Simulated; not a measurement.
**Molecular dynamics, with input and output: CH₂ClF₂Si (part 1 of 3)**

- system: CH₂ClF₂Si, multiplicity 2
- method: ROKS r2SCAN/def2-SVP

The geometry comes from this level: PBE0-D4/def2-TZVP. Figures and captions count atoms from 1; the log counts them from 0 in places.

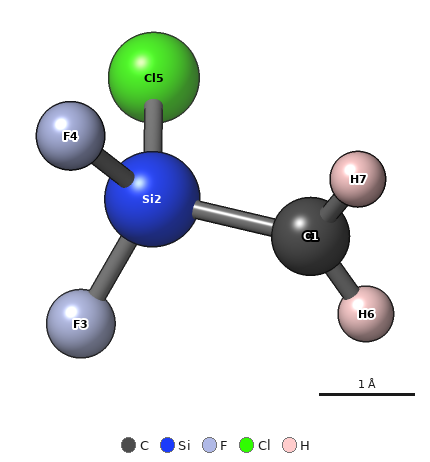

Figure 1. The input geometry (ball-and-stick view, seen at a tilt; atoms are numbered from 1 in the order of the input). Bond lengths as drawn: Cl–Si 2.03 Å, C–H 1.08 Å, C–Si 1.81 Å and F–Si 1.58 Å.

**The input**
```yaml
crystal:
  periodic: [false, false, false]
  atoms:
    - {symbol: C, position_ang: [0.337228, 0.206971, 1.067818]}
    - {symbol: Si, position_ang: [-0.248345, -0.201149, -0.597444]}
    - {symbol: F, position_ang: [-0.045350, -1.737901, -0.901928]}
    - {symbol: F, position_ang: [-1.789499, 0.114411, -0.741522]}
    - {symbol: Cl, position_ang: [0.723872, 0.838758, -2.042412]}
    - {symbol: H, position_ang: [1.174887, -0.307774, 1.524940]}
    - {symbol: H, position_ang: [-0.091395, 1.018785, 1.644748]}
basis:
  gaussian: {orbitals: def2-SVP}
magnetization: {spin_polarized: false, initial_magnetization: 1}
hamiltonian: {xc: {name: r2SCAN}}
md: {timestep: 0.5 fs, n_steps: 50, ensemble: nve, temperature: 1500, initial_velocities: maxwell_boltzmann, seed: 889}
```

Run on 4 threads of Arm Neoverse V1, 23 GiB of memory available, shared host.

Launched with:
```bash
dft run in.yaml --threads 4 --pin off --events-out ev --progress --plain --max-ram 10444MiB
```

**The program's output**
```
Functional definition: r2SCAN
  name "r2SCAN"
  cite "Furness, Kaplan, Ning, Perdew & Sun, J. Phys. Chem. Lett. 11, 8208 (2020) doi:10.1021/acs.jpclett.0c02405"
  cite "Furness, Kaplan, Ning, Perdew & Sun, J. Phys. Chem. Lett. 11, 9248 (2020) doi:10.1021/acs.jpclett.0c03077"
  parent r2scan
  parameter k0 = 0.174
  parameter k1 = 0.065
  parameter a1 = 4.9479
  exchange = r2scan_x(k0 = k0, k1 = k1, a1 = a1)
  correlation = r2scan_c
961 factors; their error is unknown
mean field evaluation 1: about -26882.2110 eV, gradient 5.8e1 eV
mean field evaluation 2: about -26869.9883 eV, gradient 8.9e1 eV
mean field evaluation 4: about -26891.1226 eV, gradient 6.2e0 eV
mean field evaluation 8: about -26891.1346 eV, gradient 1.3e-1 eV
mean field evaluation 16: about -26891.1347 eV, gradient 6.6e-6 eV
mean field -26891.13465766 eV, -988.2309712032 hartree, gradient 6.6e-6 eV, S^2 0.750000; 0 other end points of the search recorded, 0 dependent functions left out
the calculation of the forces begins
reference -26891.13466558 eV, -988.2309714945 hartree; 29, 28 occupied and 59, 60 virtual orbitals, 961 factors
md step     0: t =     0.00 fs  T =  1500.0 K  F+E_penalty+E_count = -26891.13465766 eV  E_kin = 0.969450 eV  conserved = -26890.16520767 eV  (40 SCF iters)
these checks for a lower state are left out or cut short: starts, cluster_reference, orbital_swaps, neighbouring_geometries, increment
961 factors; their error is unknown
mean field -26891.10270838 eV, -988.2297970890 hartree, gradient 2.6e-5 eV, S^2 0.750000; 0 other end points of the search recorded, 0 dependent functions left out
the calculation of the forces begins
reference -26891.10271628 eV, -988.2297973794 hartree; 29, 28 occupied and 59, 60 virtual orbitals, 961 factors
md step     1: t =     0.50 fs  T =  1451.9 K  F+E_penalty+E_count = -26891.10270838 eV  E_kin = 0.938362 eV  conserved = -26890.16434607 eV  (31 SCF iters)
[... from here on the SCF iterations and repeated set-up lines of each step are left out, up to the last step ...]
md step     2: t =     1.00 fs  T =  1376.3 K  F+E_penalty+E_count = -26891.05232511 eV  E_kin = 0.889507 eV  conserved = -26890.16281805 eV  (32 SCF iters)
md step     3: t =     1.50 fs  T =  1306.5 K  F+E_penalty+E_count = -26891.00579594 eV  E_kin = 0.844376 eV  conserved = -26890.16141996 eV  (32 SCF iters)
md step     4: t =     2.00 fs  T =  1272.1 K  F+E_penalty+E_count = -26890.98324660 eV  E_kin = 0.822169 eV  conserved = -26890.16107802 eV  (32 SCF iters)
md step     5: t =     2.50 fs  T =  1280.6 K  F+E_penalty+E_count = -26890.98963493 eV  E_kin = 0.827630 eV  conserved = -26890.16200526 eV  (32 SCF iters)
md step     6: t =     3.00 fs  T =  1312.5 K  F+E_penalty+E_count = -26891.01176273 eV  E_kin = 0.848272 eV  conserved = -26890.16349106 eV  (32 SCF iters)
md step     7: t =     3.50 fs  T =  1336.1 K  F+E_penalty+E_count = -26891.02811344 eV  E_kin = 0.863504 eV  conserved = -26890.16460922 eV  (32 SCF iters)
md step     8: t =     4.00 fs  T =  1326.2 K  F+E_penalty+E_count = -26891.02207267 eV  E_kin = 0.857145 eV  conserved = -26890.16492732 eV  (31 SCF iters)
md step     9: t =     4.50 fs  T =  1275.0 K  F+E_penalty+E_count = -26890.98859884 eV  E_kin = 0.824038 eV  conserved = -26890.16456088 eV  (32 SCF iters)
md step    10: t =     5.00 fs  T =  1190.1 K  F+E_penalty+E_count = -26890.93302321 eV  E_kin = 0.769179 eV  conserved = -26890.16384402 eV  (32 SCF iters)
md step    11: t =     5.50 fs  T =  1088.1 K  F+E_penalty+E_count = -26890.86630080 eV  E_kin = 0.703228 eV  conserved = -26890.16307328 eV  (33 SCF iters)
md step    12: t =     6.00 fs  T =   987.3 K  F+E_penalty+E_count = -26890.80052548 eV  E_kin = 0.638105 eV  conserved = -26890.16242068 eV  (33 SCF iters)
md step    13: t =     6.50 fs  T =   903.9 K  F+E_penalty+E_count = -26890.74612625 eV  E_kin = 0.584163 eV  conserved = -26890.16196337 eV  (32 SCF iters)
md step    14: t =     7.00 fs  T =   849.1 K  F+E_penalty+E_count = -26890.71051175 eV  E_kin = 0.548786 eV  conserved = -26890.16172586 eV  (32 SCF iters)
md step    15: t =     7.50 fs  T =   829.1 K  F+E_penalty+E_count = -26890.69755793 eV  E_kin = 0.535844 eV  conserved = -26890.16171381 eV  (32 SCF iters)
md step    16: t =     8.00 fs  T =   844.1 K  F+E_penalty+E_count = -26890.70745017 eV  E_kin = 0.545520 eV  conserved = -26890.16193048 eV  (33 SCF iters)
md step    17: t =     8.50 fs  T =   888.5 K  F+E_penalty+E_count = -26890.73663329 eV  E_kin = 0.574257 eV  conserved = -26890.16237679 eV  (33 SCF iters)
md step    18: t =     9.00 fs  T =   951.3 K  F+E_penalty+E_count = -26890.77786448 eV  E_kin = 0.614827 eV  conserved = -26890.16303725 eV  (33 SCF iters)
md step    19: t =     9.50 fs  T =  1016.2 K  F+E_penalty+E_count = -26890.82059350 eV  E_kin = 0.656745 eV  conserved = -26890.16384826 eV  (33 SCF iters)
md step    20: t =    10.00 fs  T =  1063.7 K  F+E_penalty+E_count = -26890.85214999 eV  E_kin = 0.687498 eV  conserved = -26890.16465171 eV  (32 SCF iters)
md step    21: t =    10.50 fs  T =  1075.7 K  F+E_penalty+E_count = -26890.86038069 eV  E_kin = 0.695221 eV  conserved = -26890.16516011 eV  (32 SCF iters)
md step    22: t =    11.00 fs  T =  1041.5 K  F+E_penalty+E_count = -26890.83812237 eV  E_kin = 0.673110 eV  conserved = -26890.16501239 eV  (33 SCF iters)
md step    23: t =    11.50 fs  T =   966.2 K  F+E_penalty+E_count = -26890.78847780 eV  E_kin = 0.624480 eV  conserved = -26890.16399795 eV  (33 SCF iters)
md step    24: t =    12.00 fs  T =   874.2 K  F+E_penalty+E_count = -26890.72742561 eV  E_kin = 0.565019 eV  conserved = -26890.16240665 eV  (42 SCF iters)
md step    25: t =    12.50 fs  T =   801.3 K  F+E_penalty+E_count = -26890.67899198 eV  E_kin = 0.517886 eV  conserved = -26890.16110565 eV  (33 SCF iters)
md step    26: t =    13.00 fs  T =   775.9 K  F+E_penalty+E_count = -26890.66244230 eV  E_kin = 0.501480 eV  conserved = -26890.16096250 eV  (32 SCF iters)
md step    27: t =    13.50 fs  T =   801.3 K  F+E_penalty+E_count = -26890.67989496 eV  E_kin = 0.517856 eV  conserved = -26890.16203916 eV  (33 SCF iters)
md step    28: t =    14.00 fs  T =   853.9 K  F+E_penalty+E_count = -26890.71539481 eV  E_kin = 0.551850 eV  conserved = -26890.16354501 eV  (33 SCF iters)
md step    29: t =    14.50 fs  T =   899.7 K  F+E_penalty+E_count = -26890.74610459 eV  E_kin = 0.581502 eV  conserved = -26890.16460302 eV  (33 SCF iters)
md step    30: t =    15.00 fs  T =   913.4 K  F+E_penalty+E_count = -26890.75520878 eV  E_kin = 0.590342 eV  conserved = -26890.16486666 eV  (33 SCF iters)
md step    31: t =    15.50 fs  T =   886.8 K  F+E_penalty+E_count = -26890.73764191 eV  E_kin = 0.573159 eV  conserved = -26890.16448248 eV  (33 SCF iters)
md step    32: t =    16.00 fs  T =   827.3 K  F+E_penalty+E_count = -26890.69846497 eV  E_kin = 0.534691 eV  conserved = -26890.16377358 eV  (34 SCF iters)
md step    33: t =    16.50 fs  T =   750.8 K  F+E_penalty+E_count = -26890.64822833 eV  E_kin = 0.485214 eV  conserved = -26890.16301408 eV  (34 SCF iters)
md step    34: t =    17.00 fs  T =   675.2 K  F+E_penalty+E_count = -26890.59872891 eV  E_kin = 0.436364 eV  conserved = -26890.16236517 eV  (34 SCF iters)
md step    35: t =    17.50 fs  T =   616.4 K  F+E_penalty+E_count = -26890.56031218 eV  E_kin = 0.398408 eV  conserved = -26890.16190421 eV  (33 SCF iters)
md step    36: t =    18.00 fs  T =   586.1 K  F+E_penalty+E_count = -26890.54046630 eV  E_kin = 0.378803 eV  conserved = -26890.16166295 eV  (33 SCF iters)
md step    37: t =    18.50 fs  T =   590.3 K  F+E_penalty+E_count = -26890.54316856 eV  E_kin = 0.381512 eV  conserved = -26890.16165691 eV  (33 SCF iters)
md step    38: t =    19.00 fs  T =   629.2 K  F+E_penalty+E_count = -26890.56856376 eV  E_kin = 0.406665 eV  conserved = -26890.16189843 eV  (33 SCF iters)
md step    39: t =    19.50 fs  T =   696.9 K  F+E_penalty+E_count = -26890.61277512 eV  E_kin = 0.450380 eV  conserved = -26890.16239509 eV  (32 SCF iters)
md step    40: t =    20.00 fs  T =   781.0 K  F+E_penalty+E_count = -26890.66788388 eV  E_kin = 0.504754 eV  conserved = -26890.16313008 eV  (33 SCF iters)
md step    41: t =    20.50 fs  T =   863.9 K  F+E_penalty+E_count = -26890.72238660 eV  E_kin = 0.558366 eV  conserved = -26890.16402059 eV  (33 SCF iters)
md step    42: t =    21.00 fs  T =   925.1 K  F+E_penalty+E_count = -26890.76275356 eV  E_kin = 0.597894 eV  conserved = -26890.16485928 eV  (32 SCF iters)
md step    43: t =    21.50 fs  T =   946.3 K  F+E_penalty+E_count = -26890.77687025 eV  E_kin = 0.611580 eV  conserved = -26890.16529007 eV  (33 SCF iters)
md step    44: t =    22.00 fs  T =   920.1 K  F+E_penalty+E_count = -26890.75956443 eV  E_kin = 0.594663 eV  conserved = -26890.16490169 eV  (33 SCF iters)
md step    45: t =    22.50 fs  T =   858.5 K  F+E_penalty+E_count = -26890.71842758 eV  E_kin = 0.554861 eV  conserved = -26890.16356639 eV  (32 SCF iters)
md step    46: t =    23.00 fs  T =   793.9 K  F+E_penalty+E_count = -26890.67492858 eV  E_kin = 0.513096 eV  conserved = -26890.16183256 eV  (32 SCF iters)
md step    47: t =    23.50 fs  T =   765.5 K  F+E_penalty+E_count = -26890.65558859 eV  E_kin = 0.494774 eV  conserved = -26890.16081463 eV  (32 SCF iters)
md step    48: t =    24.00 fs  T =   795.8 K  F+E_penalty+E_count = -26890.67558944 eV  E_kin = 0.514304 eV  conserved = -26890.16128519 eV  (32 SCF iters)
md step    49: t =    24.50 fs  T =   874.1 K  F+E_penalty+E_count = -26890.72777897 eV  E_kin = 0.564899 eV  conserved = -26890.16288009 eV  (32 SCF iters)
these checks for a lower state are left out or cut short: starts, cluster_reference, orbital_swaps, neighbouring_geometries, increment
961 factors; their error is unknown
mean field -26890.78785953 eV, -988.2182266071 hartree, gradient 1.1e-5 eV, S^2 0.750000; 0 other end points of the search recorded, 0 dependent functions left out
the calculation of the forces begins
reference -26890.78786731 eV, -988.2182268928 hartree; 29, 28 occupied and 59, 60 virtual orbitals, 961 factors
961 factors; their error is unknown
mean field evaluation 416: about -26890.7879 eV, gradient 1.0e-3 eV
mean field -26890.78785953 eV, -988.2182266071 hartree, gradient 1.2e-5 eV, S^2 0.750000; 2 other end points of the search recorded, 0 dependent functions left out
the calculation of the forces begins
reference -26890.78786731 eV, -988.2182268928 hartree; 29, 28 occupied and 59, 60 virtual orbitals, 961 factors
md step    50: t =    25.00 fs  T =   964.5 K  F+E_penalty+E_count = -26890.78785953 eV  E_kin = 0.623365 eV  conserved = -26890.16449412 eV  (60 SCF iters)
```

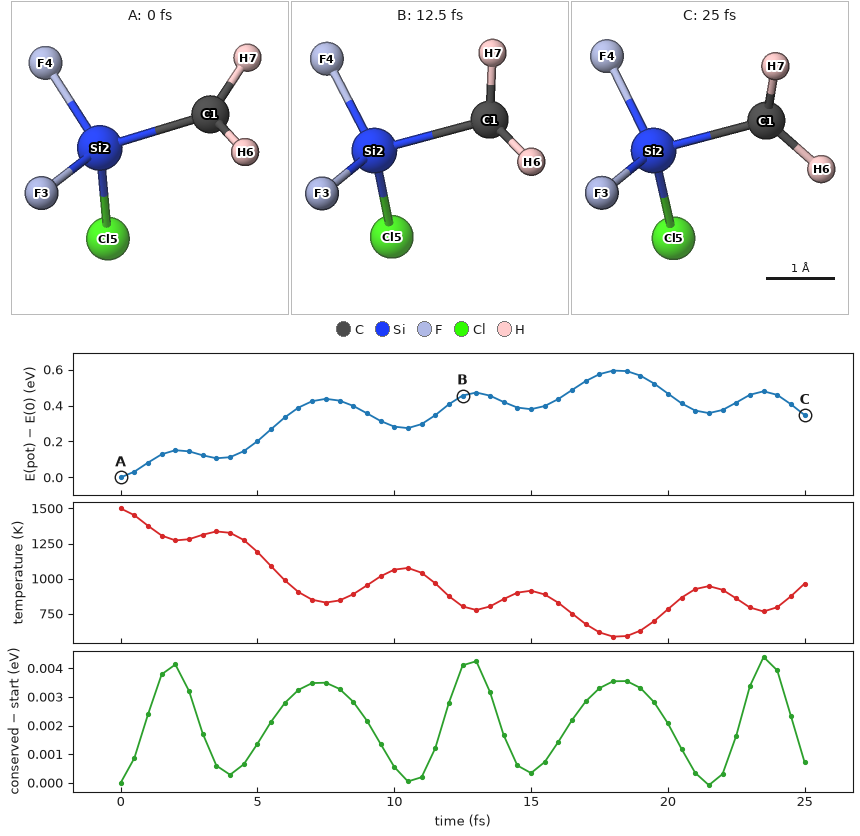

Figure 2. Frames of the molecular dynamics (ball-and-stick, seen at a tilt) above the curves, on which the letters mark them. The trajectory kept here has 51 frames over 25 fs. The temperature starts at 1500 K, ranges from 586 to 1500 K and averages 800 K over the second half. The potential energy ends 0.347 eV above its first value. The conserved quantity stays within 0.0045 eV. After an unweighted best fit of the last frame on the first, the root-mean-square displacement is 0.55 Å, and H7 has moved furthest (0.95 Å).

```
Total energy: -26890.78786731 eV, -988.2182268928 hartree
Atom 0 at     0.359523     0.256525     0.918896 Å, force     0.980626     0.164084    -1.014653 eV/Å
Atom 1 at    -0.274361    -0.252013    -0.675939 Å, force    -0.708835    -0.002998     0.465685 eV/Å
Atom 2 at    -0.044809    -1.880962    -0.798051 Å, force    -0.564960     1.331229    -0.533016 eV/Å
Atom 3 at    -1.863832     0.196225    -0.696256 Å, force     1.165419    -0.915969    -0.474126 eV/Å
Atom 4 at     0.772050     0.899225    -1.998777 Å, force    -0.174980    -0.398516    -0.572302 eV/Å
Atom 5 at     1.385302     0.609734     1.002850 Å, force     0.119980     0.161789     0.242001 eV/Å
Atom 6 at    -0.146156    -0.044190     1.782832 Å, force    -0.817250    -0.339620     1.886411 eV/Å
Dipole moment:     0.177221     0.043107     0.238433 e Å
```

**Trajectory as extended XYZ (Å, eV, eV/Å), 51 frames, from step=0 to step=50**
```
7
Properties=species:S:1:pos:R:3:forces:R:3 step=0 time_fs=0.0 energy=-26891.13466 temperature=1500.0
C     0.3372    0.2070    1.0678   -0.0840  -0.0594  -0.2336
Si   -0.2483   -0.2011   -0.5974    0.6816   0.6030   0.4574
F    -0.0454   -1.7379   -0.9019    0.1661  -1.1298  -0.2281
F    -1.7895    0.1144   -0.7415   -1.1322   0.2489  -0.1090
Cl    0.7239    0.8388   -2.0424    0.2080   0.2205  -0.2868
H     1.1749   -0.3078    1.5249    0.2923  -0.1639   0.1799
H    -0.0914    1.0188    1.6447   -0.1319   0.2806   0.2201
7
Properties=species:S:1:pos:R:3:forces:R:3 step=1 time_fs=0.5 energy=-26891.10271 temperature=1451.9
C     0.3411    0.2117    1.0650    0.0651  -0.7518  -1.0319
Si   -0.2501   -0.2027   -0.6023    0.7967   0.6416   0.6501
F    -0.0448   -1.7399   -0.8986    0.1552  -1.1584  -0.2593
F    -1.7893    0.1165   -0.7398   -1.2040   0.2472  -0.1293
Cl    0.7241    0.8393   -2.0397    0.2308   0.2389  -0.3598
H     1.1768   -0.3021    1.5106    0.4901  -0.2406   0.3084
H    -0.1143    0.9776    1.6360   -0.5339   1.0232   0.8219
7
Properties=species:S:1:pos:R:3:forces:R:3 step=2 time_fs=1.0 energy=-26891.05233 temperature=1376.3
C     0.3451    0.2162    1.0619    0.2722  -1.3331  -1.7521
Si   -0.2518   -0.2041   -0.6071    0.9024   0.6725   0.8268
F    -0.0442   -1.7421   -0.8952    0.1424  -1.1780  -0.2884
F    -1.7893    0.1187   -0.7381   -1.2659   0.2433  -0.1474
Cl    0.7244    0.8399   -2.0370    0.2537   0.2575  -0.4329
H     1.1799   -0.2970    1.4970    0.6466  -0.2917   0.4152
H    -0.1384    0.9388    1.6293   -0.9513   1.6294   1.3788
```

Run time: the run behind this (7 atoms in its input) needed 2.2 min (wall time) on 4 threads of Arm Neoverse V1. The machine was shared, and the program was a development build.
